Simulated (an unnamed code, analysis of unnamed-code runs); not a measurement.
## K_Ti (−2) in a 54-atom cell of K2TiF6 (P-3m1)

One charge state (−2) of a antisite in K2TiF6 (P-3m1), run in a cell of 54 host atoms with 1 Ti taken out and 1 K put in.

Method: plane-wave PAW DFT, r2SCAN; relaxation and single points of a defect supercell at fixed charge in a uniform background, in the unnamed code.

## 1. Starting point

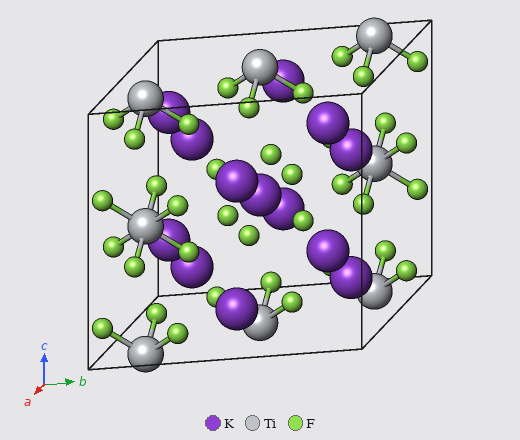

The starting structure, seen slightly off an axis (potassium purple, titanium light grey, fluorine green). Some periodic images of atoms are drawn too.

The cell holds 54 atoms: 13 K, 5 Ti and 36 F. Cell: a = 9.876 Å, b = 9.876 Å, c = 9.207 Å, α = 90.0°, β = 90.0°, γ = 120.0°. It derives from K2TiF6 (space group P-3m1). Nearest the centre at fractional (0.333, 0.667, 0.500): K35 at 0.00 Å, F53 at 1.87 Å, F49 at 1.87 Å, F47 at 1.87 Å, F16 at 1.87 Å, F11 at 1.87 Å, F14 at 1.87 Å, K1 at 3.57 Å. The cell carries charge −2.

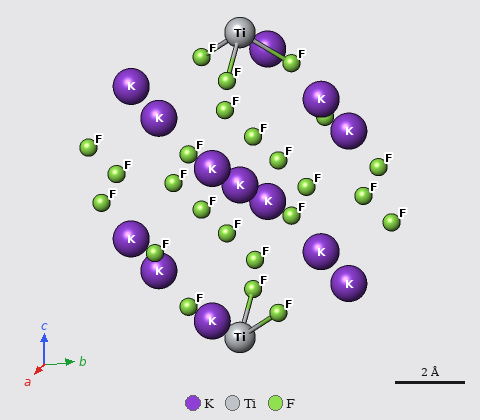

The atoms within 5 Å of the centre.

Screening for the image-charge correction: ε∞ = (2.35, 2.35, 2.30), ε0 = (9.48, 9.48, 10.72), from a response run on this crystal (DFPT, PBEsol) at that run's own cell.

The cell's shortest repeat is 9.2 Å.

The total moment is held at 1 μB.

## 2. Relaxing the atoms, r2SCAN

Random displacements of about 0.05 Å break the site symmetry at the start, so that the relaxation can reach a distorted minimum if there is one. Forces are taken at the zone centre alone. The cell holds 2 electrons more than the neutral one, with a uniform background that keeps it neutral on the whole. The electron count is odd, so at least one spin is unpaired; this run locks the moment at 1 μB.

qm2_M1.relax_smeared/input.yaml

```yaml
crystal:
  lattice:
    - [8.55307385, 4.93811949, 0.0]
    - [-8.55307385, 4.93811949, 0.0]
    - [0.0, 0.0, 9.20712616]
  atoms:
    - { symbol: K, position: [0.0, 0.66666667, 0.35015226] }
    - { symbol: K, position: [0.33333333, 0.33333333, 0.35015226] }
    - { symbol: K, position: [0.66666667, 0.0, 0.35015226] }
    - { symbol: K, position: [0.0, 0.33333333, 0.14984774] }
    - { symbol: K, position: [0.33333333, 0.0, 0.14984774] }
    - { symbol: K, position: [0.66666667, 0.66666667, 0.14984774] }
    - { symbol: Ti, position: [0.0, 0.0, 0.0] }
    - { symbol: Ti, position: [0.33333333, 0.66666667, 0.0] }
    - { symbol: Ti, position: [0.66666667, 0.33333333, 0.0] }
    - { symbol: F, position: [0.15764019, 0.0, 0.38670694] }
    - { symbol: F, position: [0.49097353, 0.66666667, 0.38670694] }
    - { symbol: F, position: [0.82430686, 0.33333333, 0.38670694] }
    - { symbol: F, position: [0.0, 0.15764019, 0.38670694] }
    - { symbol: F, position: [0.33333333, 0.82430686, 0.38670694] }
    - { symbol: F, position: [0.66666667, 0.49097353, 0.38670694] }
    - { symbol: F, position: [0.17569314, 0.50902647, 0.38670694] }
    - { symbol: F, position: [0.50902647, 0.17569314, 0.38670694] }
    - { symbol: F, position: [0.84235981, 0.84235981, 0.38670694] }
    - { symbol: F, position: [0.15764019, 0.15764019, 0.11329306] }
    - { symbol: F, position: [0.49097353, 0.82430686, 0.11329306] }
    - { symbol: F, position: [0.82430686, 0.49097353, 0.11329306] }
    - { symbol: F, position: [0.17569314, 0.66666667, 0.11329306] }
    - { symbol: F, position: [0.50902647, 0.33333333, 0.11329306] }
    - { symbol: F, position: [0.84235981, 0.0, 0.11329306] }
    - { symbol: F, position: [0.0, 0.84235981, 0.11329306] }
    - { symbol: F, position: [0.33333333, 0.50902647, 0.11329306] }
    - { symbol: F, position: [0.66666667, 0.17569314, 0.11329306] }
    - { symbol: K, position: [0.0, 0.66666667, 0.85015226] }
    - { symbol: K, position: [0.33333333, 0.33333333, 0.85015226] }
    - { symbol: K, position: [0.66666667, 0.0, 0.85015226] }
    - { symbol: K, position: [0.0, 0.33333333, 0.64984774] }
    - { symbol: K, position: [0.33333333, 0.0, 0.64984774] }
    - { symbol: K, position: [0.66666667, 0.66666667, 0.64984774] }
    - { symbol: Ti, position: [0.0, 0.0, 0.5] }
    - { symbol: K, position: [0.33333333, 0.66666667, 0.5] }
    - { symbol: Ti, position: [0.66666667, 0.33333333, 0.5] }
    - { symbol: F, position: [0.15764019, 0.0, 0.88670694] }
    - { symbol: F, position: [0.49097353, 0.66666667, 0.88670694] }
    - { symbol: F, position: [0.82430686, 0.33333333, 0.88670694] }
    - { symbol: F, position: [0.0, 0.15764019, 0.88670694] }
    - { symbol: F, position: [0.33333333, 0.82430686, 0.88670694] }
    - { symbol: F, position: [0.66666667, 0.49097353, 0.88670694] }
    - { symbol: F, position: [0.17569314, 0.50902647, 0.88670694] }
    - { symbol: F, position: [0.50902647, 0.17569314, 0.88670694] }
    - { symbol: F, position: [0.84235981, 0.84235981, 0.88670694] }
    - { symbol: F, position: [0.15764019, 0.15764019, 0.61329306] }
    - { symbol: F, position: [0.49097353, 0.82430686, 0.61329306] }
    - { symbol: F, position: [0.82430686, 0.49097353, 0.61329306] }
    - { symbol: F, position: [0.17569314, 0.66666667, 0.61329306] }
    - { symbol: F, position: [0.50902647, 0.33333333, 0.61329306] }
    - { symbol: F, position: [0.84235981, 0.0, 0.61329306] }
    - { symbol: F, position: [0.0, 0.84235981, 0.61329306] }
    - { symbol: F, position: [0.33333333, 0.50902647, 0.61329306] }
    - { symbol: F, position: [0.66666667, 0.17569314, 0.61329306] }
  host:
    repeats: [1, 1, 2]
    atoms:
      - { symbol: K, position: [0.0, 0.66666667, 0.70030452] }
      - { symbol: K, position: [0.33333333, 0.33333333, 0.70030452] }
      # ... 25 more atoms of the perfect host
total_charge: -2
basis:
  ecutwfc: 500
  xc_grid: 2
hamiltonian:
  xc: r2scan
  pseudopotentials: { kind: paw, paw: { folder: soft_1 } }
kpoints:
  mp_grid: { grid: [1, 1, 1] }
magnetization:
  spin_polarized: true
  initial_magnetization: 1
  spin_locking: { lock_magnetization: hard }
scf:
  occupations: { method: fermi_dirac, width: 0.01 }
  max_iter: 60
output:
  forces: true
  charged_corrections:
    epsilon: [2.35, 2.35, 2.3]
    static_epsilon: [9.48, 9.48, 10.72]
    defect_position: [0.333333, 0.666667, 0.5]
relax:
  f_tol: 0.01
  max_steps: 80
  random_displacement: { amplitude: 0.05, seed: 4895 }
checkpoint:
  write: "../qm2_M1.relax_smeared.run"
  compress: false
  write_wavefunctions: true
  write_every: 100000
```

Launch:

```console
dft run input.yaml --threads 4 --pin off --max-ram 11304MiB --backend cpu --events-out ev --progress --plain --runs-dir out
```

Numbers of over 12 decimals in the logs are rounded to 6 here.

The log of the run:

```text
[... repeated set-up lines and file paths are left out, and long positions are rounded to six places ...]
Warning: This run holds its total moment fixed (magnetization.spin_locking.lock_magnetization: hard) and mixes its density by anderson or broyden (scf.mixing.algorithm, typed or taken by auto). [...]
Engine: dft, aarch64-unknown-linux-gnu
Pseudopotentials: kind: paw
Pseudopotential: K, paw, valence charge 9, recommended cutoff 500 eV (meta_gga), soft_1/K.paw
Pseudopotential: Ti, paw, valence charge 12, recommended cutoff 500 eV (meta_gga), soft_1/Ti.paw
Pseudopotential: F, paw, valence charge 7, recommended cutoff 500 eV (meta_gga), soft_1/F.paw
Functional definition: r2SCAN
  parameter k0 = 0.174
  parameter k1 = 0.065
  parameter a1 = 4.9479
  exchange = r2scan_x(k0 = k0, k1 = k1, a1 = a1)
  correlation = r2scan_c
Crystal: 54 atoms, lattice volume = 777.746 Å³
Basis set: ecut = 500 eV, 19761 PW (Γ), exchange–correlation on 150×150×144 points (8 copies of the dense FFT grid, shifted against one another)
Bands: 270, of which v1, the nominal top of the filled ones, is band 216 counted from 1 (215 counted from 0)
Symmetry: 1 space group operations
k-points: 1
Non-local potential: K, projectors of the file, l = 0: 3, l = 1: 2, l = 2: 2
Non-local potential: Ti, projectors of the file, l = 0: 3, l = 1: 2, l = 2: 3, l = 3: 1
Non-local potential: F, projectors of the file, l = 0: 2, l = 1: 2, l = 2: 1
PAW form: soft (Blöchl's): semilocal exchange-correlation on the pseudo side does not see the compensation charge
PAW frozen core: K, regenerated for the run's functional (the file was generated under x = pbe(κ = 0.804, μ = 0.219515), c = pbe(β = 0.066725))
PAW frozen core: Ti, regenerated for the run's functional (the file was generated under x = pbe(κ = 0.804, μ = 0.219515), c = pbe(β = 0.066725))
PAW frozen core: F, regenerated for the run's functional (the file was generated under x = pbe(κ = 0.804, μ = 0.219515), c = pbe(β = 0.066725))
PAW one-centre angular grid: K, 302 points (default); XC on 160 Gauss nodes
PAW one-centre angular grid: Ti, 590 points (default); XC on 160 Gauss nodes
PAW one-centre angular grid: F, 302 points (default); XC on 160 Gauss nodes
Initial density: superposition of atomic densities (chi_scale 0.1, normalization cell, long waves kept (reshape's long-wave potential 0.07 eV rms))
Starting moments: Σ|m| = 1 μB on 54 of 54 sites
Initial wavefunctions: pseudopotential atomic-orbital guess
Functional: x = r2scan, c = r2scan; τ floored in thin density (d = 2e-4 eV/Å³)
SCF iter   1: F=—  HF=-61796.690464 eV  |F-HF|=—  |Δ(HF+E_count)|=         —  Δρ=5.77e-2 (↑5.77e-2 ↓5.76e-2)  dr2=9.78e1  dr2_τ=6.05e-1  dr2_m=2.55e-1  M=1.000 μB ∫|m|=1.051 μB  β_m=1.00  ethr=3.10e-3  ⟨swp⟩=5.0  Hψ=1874  notcnv=0  defer=56
preconditioner: auto → Resta (q_TF=auto, 2.473 Å⁻¹)  ε∞=3.9  [insulator: Δε(μ)=0.028 eV  Ē_g=15.012 eV  σ=0.010 eV  W_gap=0.60  n_scr=198 (ndim 8)  ℏωp=25.4 eV  f_vac=0.000  D(μ)=32.28/eV (n_scr^D=278)  ε∞_Penn≈3.9]
spin=Collinear: Resta preconditioning applied to the charge; magnetization (m = ρ↑ − ρ↓) channel mixes plain (no charge-response kernel on spin).
SCF iter   2: F=—  HF=-61768.188248 eV  |F-HF|=—  |Δ(HF+E_count)|=    2.85e1  Δρ=2.54e-2 (↑2.54e-2 ↓2.53e-2)  dr2=2.98e1  dr2_τ=3.12e-1  dr2_m=1.01e-2  M=1.000 μB ∫|m|=1.100 μB  β_m=1.00  ethr=3.10e-3  ⟨swp⟩=3.0  Hψ=1036  notcnv=0  defer=84  κ⁻¹=1.0e0(r=1)
SCF iter   3: F=—  HF=-61770.056126 eV  |F-HF|=—  |Δ(HF+E_count)|=    1.87e0  Δρ=1.21e-2 (↑1.21e-2 ↓1.21e-2)  dr2=8.40e0  dr2_τ=3.04e-2  dr2_m=5.30e-3  M=1.000 μB ∫|m|=1.113 μB  β_m=1.00  ethr=3.10e-3  ⟨swp⟩=2.0  Hψ=1026  notcnv=0  defer=96  κ⁻¹=3.6e-2(r=2)
SCF iter   4: F=—  HF=-61778.075871 eV  |F-HF|=—  |Δ(HF+E_count)|=    8.02e0  Δρ=6.77e-3 (↑6.73e-3 ↓6.77e-3)  dr2=2.79e0  dr2_τ=1.35e-2  dr2_m=5.04e-4  M=1.000 μB ∫|m|=1.101 μB  β_m=1.00  ethr=1.95e-3  ⟨swp⟩=2.0  Hψ=928  notcnv=0  defer=96  κ⁻¹=1.4e-2(r=3)
SCF iter   5: F=—  HF=-61779.352045 eV  |F-HF|=—  |Δ(HF+E_count)|=    1.28e0  Δρ=9.97e-3 (↑4.36e-3 ↓9.97e-3)  dr2=1.15e0  dr2_τ=2.81e-2  dr2_m=1.48e-1  M=1.000 μB ∫|m|=2.044 μB  β_m=1.00  ethr=6.47e-4  ⟨swp⟩=3.0  Hψ=1032  notcnv=0  defer=98  κ⁻¹=8.2e-3(r=4)
SCF iter   6: F=—  HF=-61779.497771 eV  |F-HF|=—  |Δ(HF+E_count)|=   1.46e-1  Δρ=6.30e-3 (↑3.54e-3 ↓6.30e-3)  dr2=6.04e-1  dr2_τ=1.06e-2  dr2_m=3.58e-2  M=1.000 μB ∫|m|=1.930 μB  β_m=1.00  ethr=2.67e-4  ⟨swp⟩=3.0  Hψ=653  notcnv=0  defer=84  κ⁻¹=1.2e-3(r=5)
SCF iter   7: F=—  HF=-61779.612841 eV  |F-HF|=—  |Δ(HF+E_count)|=         —  Δρ=7.58e-3 (↑3.04e-3 ↓7.58e-3)  dr2=8.59e-1  dr2_τ=1.21e-2  dr2_m=1.05e-1  M=1.000 μB ∫|m|=2.612 μB  β_m=1.00  ethr=1.40e-4  ⟨swp⟩=4.0  Hψ=1007  notcnv=0  defer=84  κ⁻¹=1.2e-3(r=5)
SCF iter   8: F=—  HF=-61779.524802 eV  |F-HF|=—  |Δ(HF+E_count)|=   8.80e-2  Δρ=3.17e-3 (↑1.70e-3 ↓3.17e-3)  dr2=2.09e-1  dr2_τ=2.72e-3  dr2_m=1.33e-2  M=1.000 μB ∫|m|=2.345 μB  β_m=1.00  ethr=1.16e-5  ⟨swp⟩=4.0  Hψ=1070  notcnv=0  defer=80  κ⁻¹=1.2e-3(r=5)
SCF iter   9: F=—  HF=-61779.559332 eV  |F-HF|=—  |Δ(HF+E_count)|=   3.45e-2  Δρ=2.90e-3 (↑1.25e-3 ↓2.90e-3)  dr2=5.44e-2  dr2_τ=1.51e-3  dr2_m=1.27e-2  M=1.000 μB ∫|m|=1.934 μB  β_m=1.00  ethr=1.16e-5  ⟨swp⟩=3.0  Hψ=1052  notcnv=0  defer=80  κ⁻¹=3.5e-4(r=6)
SCF iter  10: F=—  HF=-61779.748905 eV  |F-HF|=—  |Δ(HF+E_count)|=         —  Δρ=6.74e-3 (↑1.67e-3 ↓6.74e-3)  dr2=4.24e-1  dr2_τ=7.90e-3  dr2_m=8.00e-2  M=1.000 μB ∫|m|=1.446 μB  β_m=1.00  ethr=1.16e-5  ⟨swp⟩=3.0  Hψ=1011  notcnv=0  defer=80  κ⁻¹=3.5e-4(r=6)
SCF iter  11: F=—  HF=-61779.563037 eV  |F-HF|=—  |Δ(HF+E_count)|=   1.86e-1  Δρ=3.59e-3 (↑1.25e-3 ↓3.59e-3)  dr2=2.61e-1  dr2_τ=3.23e-3  dr2_m=1.91e-2  M=1.000 μB ∫|m|=1.525 μB  β_m=1.00  ethr=1.16e-5  ⟨swp⟩=4.0  Hψ=1025  notcnv=0  defer=80  κ⁻¹=3.5e-4(r=6)
SCF iter  12: F=—  HF=-61779.577769 eV  |F-HF|=—  |Δ(HF+E_count)|=   1.47e-2  Δρ=1.57e-3 (↑5.49e-4 ↓1.57e-3)  dr2=1.69e-2  dr2_τ=3.67e-4  dr2_m=2.67e-3  M=1.000 μB ∫|m|=1.867 μB  β_m=1.00  ethr=1.16e-5  ⟨swp⟩=3.0  Hψ=1098  notcnv=0  defer=78  κ⁻¹=1.1e-4(r=7)
SCF iter  13: F=—  HF=-61779.582189 eV  |F-HF|=—  |Δ(HF+E_count)|=   4.42e-3  Δρ=1.49e-3 (↑5.73e-4 ↓1.49e-3)  dr2=1.65e-2  dr2_τ=3.07e-4  dr2_m=2.24e-3  M=1.000 μB ∫|m|=1.940 μB  β_m=1.00  ethr=3.93e-6  ⟨swp⟩=2.0  Hψ=994  notcnv=0  defer=78  κ⁻¹=5.4e-5(r=8)
SCF iter  14: F=—  HF=-61779.586393 eV  |F-HF|=—  |Δ(HF+E_count)|=   4.20e-3  Δρ=1.12e-3 (↑5.22e-4 ↓1.12e-3)  dr2=1.31e-2  dr2_τ=2.13e-4  dr2_m=1.38e-3  M=1.000 μB ∫|m|=1.971 μB  β_m=1.00  ethr=3.83e-6  ⟨swp⟩=2.5  Hψ=995  notcnv=0  defer=78  κ⁻¹=3.4e-5(r=8)
[...]
relax step  12: F+E_penalty+E_count = -61790.56269660 eV  Δ(F+E_penalty+E_count) = -2.962e-3 eV  max|allowed force component| = 8.961e-2 eV/Å  Δτ_max = 0.0705 Å  (18 SCF iters, accepted)
relax step  13: F+E_penalty+E_count = -61790.56008230 eV  Δ(F+E_penalty+E_count) = +2.614e-3 eV  max|allowed force component| = 1.949e-1 eV/Å  Δτ_max = 0.1060 Å  (13 SCF iters, dr2 threshold 8.03e-6 eV, rejected (line search))
relax step  14: F+E_penalty+E_count = -61790.56892622 eV  Δ(F+E_penalty+E_count) = -6.230e-3 eV  max|allowed force component| = 1.100e-1 eV/Å  Δτ_max = 0.0472 Å  (17 SCF iters, accepted)
relax step  15: F+E_penalty+E_count = -61790.56656778 eV  Δ(F+E_penalty+E_count) = +2.358e-3 eV  max|allowed force component| = 1.740e-1 eV/Å  Δτ_max = 0.0985 Å  (14 SCF iters, dr2 threshold 1.21e-5 eV, rejected (line search))
relax step  16: F+E_penalty+E_count = -61790.57971471 eV  Δ(F+E_penalty+E_count) = -1.079e-2 eV  max|allowed force component| = 3.318e-2 eV/Å  Δτ_max = 0.0492 Å  (18 SCF iters, accepted)
relax step  17: F+E_penalty+E_count = -61790.58080042 eV  Δ(F+E_penalty+E_count) = -1.086e-3 eV  max|allowed force component| = 2.440e-3 eV/Å  Δτ_max = 0.0174 Å  (16 SCF iters, dr2 threshold 1.00e-7 eV, accepted)
iter 1 solved again at ethr=1.00e-12 eV; its pass at ethr=3.10e-3 eV (dr2=1.11e-10 eV) is discarded
SCF iter   1: F=—  HF=-61790.580800 eV  |F-HF|=—  |Δ(HF+E_count)|=         —  Δρ=5.89e-8 (↑5.83e-8 ↓5.89e-8)  dr2=9.51e-11  dr2_τ=1.40e-12  dr2_m=6.90e-13  M=1.000 μB ∫|m|=1.092 μB  β_m=1.00  ethr=1.00e-12  ⟨swp⟩=2.0  Hψ=1846  notcnv=0  defer=90
SCF iter   2: F=-61790.580800 eV  HF=-61790.580800 eV  |F-HF|=5.79e-9  |Δ(HF+E_count)|=  5.82e-11  Δρ=9.72e-7 (↑5.18e-8 ↓9.72e-7)  dr2=7.61e-9  dr2_τ=1.04e-10  dr2_m=1.64e-9  M=1.000 μB ∫|m|=1.092 μB  ethr=1.00e-12  ⟨swp⟩=1.0  Hψ=1088  notcnv=0
SCF 18 converged in 2 iterations: F = -61790.580800 eV  dr2 = 7.61e-9
relax step  18: F+E_penalty+E_count = -61790.58080042 eV  Δ(F+E_penalty+E_count) = +1.528e-10 eV  max|allowed force component| = 2.441e-3 eV/Å  Δτ_max = 0.0000 Å  (2 SCF iters, accepted)
NSCF: frozen V_eff on 1 k-points
the band table was solved once a step of the walk had ended and its energy, with any forces and stress, was formed, with the checks that follow a solve (2155 applications of the Hamiltonian). They found nothing against the state; [...]
iter 1 solved again at ethr=1.00e-12 eV; its pass at ethr=3.10e-3 eV (dr2=7.74e-11 eV) is discarded
SCF iter   1: F=—  HF=-61790.580800 eV  |F-HF|=—  |Δ(HF+E_count)|=         —  Δρ=4.53e-8 (↑4.17e-8 ↓4.53e-8)  dr2=5.42e-11  dr2_τ=8.06e-13  dr2_m=3.39e-13  M=1.000 μB ∫|m|=1.092 μB  β_m=1.00  ethr=1.00e-12  ⟨swp⟩=2.0  Hψ=1842  notcnv=0
SCF iter   2: F=-61790.580800 eV  HF=-61790.580800 eV  |F-HF|=3.79e-9  |Δ(HF+E_count)|=  7.28e-11  Δρ=7.81e-7 (↑3.88e-8 ↓7.81e-7)  dr2=4.93e-9  dr2_τ=6.67e-11  dr2_m=1.05e-9  M=1.000 μB ∫|m|=1.092 μB  ethr=1.00e-12  ⟨swp⟩=1.0  Hψ=1088  notcnv=0
SCF 19 converged in 2 iterations: F = -61790.580800 eV  dr2 = 4.93e-9
NSCF: frozen V_eff on 1 k-points
the band table was solved once a step of the walk had ended and its energy, with any forces and stress, was formed, with the checks that follow a solve (1650 applications of the Hamiltonian). They found nothing against the state; [...]
SCF converged after 2 iterations
Stability not checked: this state was not tested for a lower state beside it, because the mixer in use, unlike msr1, does not test its closes by its own steps (another_mixer; see scf.mixing.algorithm and scf.lower_state_search)
Magnetization: 1.0000 μB (216.0000 up, 215.0000 down)
Absolute magnetization: 1.0933 μB (∫|ρ↑−ρ↓|, with the PAW one-centre terms)
Spin contamination: 0.0021 ħ² per cell (⟨S²⟩ above its minimum at these occupations)
Per-site moments (μB) at R_I (Å): [(-0.000554659, 1.085556), (-0.000554915, 1.085669), (-0.000554492, 1.085641), [... 51 left out ...]
Free energy (F): -61790.580800 eV
Harris-Foulkes:  -61790.580800 eV  (|F-HF|=3.79e-9)
Internal energy: -61790.562304 eV  (E = F + TS)
E sigma→0 (E₀):  -61790.571552 eV
Entropy (-TS):   -0.018496 eV (-0.343 meV/atom)
Fermi energy:    2.594735 (↑ 4.080395, ↓ 2.594735) eV
--- Per-component energies (eV) ---
  E_band       = -4202.694168
  E_kinetic    = 11905.480260
  E_local      = -35620.710517  (includes V_loc(G=0)·N_el)
  E_nonlocal   = 3561.096069
  E_hartree    = 13363.817855
  E_xc         = -5092.556359
  E_vxc        = -7326.211914  (∫ρ·V_xc dr)
  E_paw        = -22949.768416  (= ΣΔE_a)
  E_vpaw       = -3950.322285  (= ΣTr[D̂ρ^β])
  E_aug_tail   = 0.010211  (compensation charges beyond the density's cutoff)
  E_vtau       = 500.327843  (kinetic-family band-sum trace: ∫τ·v_τ [+ j·A + Jᵃ·Aᵃ] dr)
  E_ewald      = -26952.983615
  E_core_change = -4.947792  (= ΣΔE_core)
  E_smearing   = -0.018496  (= −TS)
  E_closure    = -0.000000  (closes the sum)
  E_deformation_potential = -26.668690  (in the stress; not in F)
  Σ components = -61790.580800   (vs F -61790.580800, Δ=0.00e0)
--- Forces (eV/Å), atoms counted from 1 ---
  atom   1  K      0.00046302    -0.00097687    -0.00094396
  atom   2  K      0.00005264     0.00059400    -0.00041788
  [... 8 atoms left out ...]
  atom  11  F     -0.00043085     0.00187655    -0.00007799
  [... 2 atoms left out ...]
  atom  14  F     -0.00113229    -0.00124993     0.00006970
  [... 1 atom left out ...]
  atom  16  F      0.00173861     0.00008573     0.00018003
  [... 15 atoms left out ...]
  atom  32  K     -0.00039630    -0.00051104     0.00102822
  [... 2 atoms left out ...]
  atom  35  K     -0.00007023    -0.00014717     0.00016481
  [... 11 atoms left out ...]
  atom  47  F     -0.00196905     0.00045685    -0.00018103
  [... 1 atom left out ...]
  atom  49  F      0.00073761    -0.00145986     0.00004338
  [... 3 atoms left out ...]
  atom  53  F      0.00087097     0.00148768    -0.00012517
  [... 1 atom left out ...]
  max |Σ_I F_I| component: 1.99e-3 eV/Å
--- Charged-cell corrections in eV (Makov–Payne, q = -2.000 e, ε = [9.480, 9.480, 10.720]) ---
  F (periodic)     = -61790.580800  (uncorrected; the corrections below are reported, never added to it)
  E_corr1          = +0.906089  (monopole, q²α_M/2ε̄L, of the cell on which ε is isotropic)
  F Makov-Payne    = -61789.674712  (F + E_corr1; no measured alignment; for a localised charge, not one spread in a band: unchecked)
  no potential alignment in this run, which stands beside a crystal: run the host's input off dft write-host-input, and read the two finished runs by dft place-levels (neither reads a slab, a wire or a sheet, whose cell leaves a vacuum)
--- Band table (eV) ---
  k-point 0 ↑: bands = ["-56.6942", "-56.6942", "-56.4480", "-56.1333", [... 262 left out ...] "13.7686", "13.7687", "13.7760", "13.7829"]
  k-point 0 ↓: bands = ["-56.6943", "-56.6942", "-56.4487", "-56.1334", [... 262 left out ...] "13.7718", "13.7718", "13.7856", "13.7857"]
--- Relaxed structure (18 steps of the walk, 16 accepted, 0 SCFs on fresh bases) ---
  F+E_penalty+E_count = -61790.58080042 eV   max|allowed force component| = 2.441e-3 eV/Å
  atoms:
    - { symbol: K, position: [0.013919, 0.659111, 0.364704] }
    - { symbol: K, position: [0.339968, 0.353907, 0.364676] }
    [... 8 atoms left out ...]
    - { symbol: F, position: [0.549657, 0.684113, 0.370509] }
    [... 2 atoms left out ...]
    - { symbol: F, position: [0.314914, 0.864606, 0.370507] }
    [... 1 atom left out ...]
    - { symbol: F, position: [0.134427, 0.449384, 0.370509] }
    [... 15 atoms left out ...]
    - { symbol: K, position: [0.326041, -0.021836, 0.635066] }
    [... 2 atoms left out ...]
    - { symbol: K, position: [0.333008, 0.666036, 0.499890] }
    [... 11 atoms left out ...]
    - { symbol: F, position: [0.531575, 0.882689, 0.629284] }
    [... 1 atom left out ...]
    - { symbol: F, position: [0.116347, 0.647967, 0.629255] }
    [... 3 atoms left out ...]
    - { symbol: F, position: [0.351090, 0.467446, 0.629250] }
    [... 1 atom left out ...]
```

Elapsed: 13 min, on 4 threads of Arm Neoverse V1, shared host; peak memory 2.1 GiB; 49 min of CPU time.

(Part 1 of 2 ends here.)

[Logs are printed without paths, hosts, clocks, repeated set-up lines and the standing remarks that a program may print on its own settings, such as how far it seeks lower states.]

[Hosts, paths, dates, database ids (printed as entryN), source tags and the programs' standing remarks are cut or masked in the printed files.]

[A defect's name tells the site on which it was built; relaxed atoms can leave that site.]

[For some hosts the program warned that the k-mesh of the response run may be too coarse for force constants and the static dielectric constant; such warnings are not shown here.]
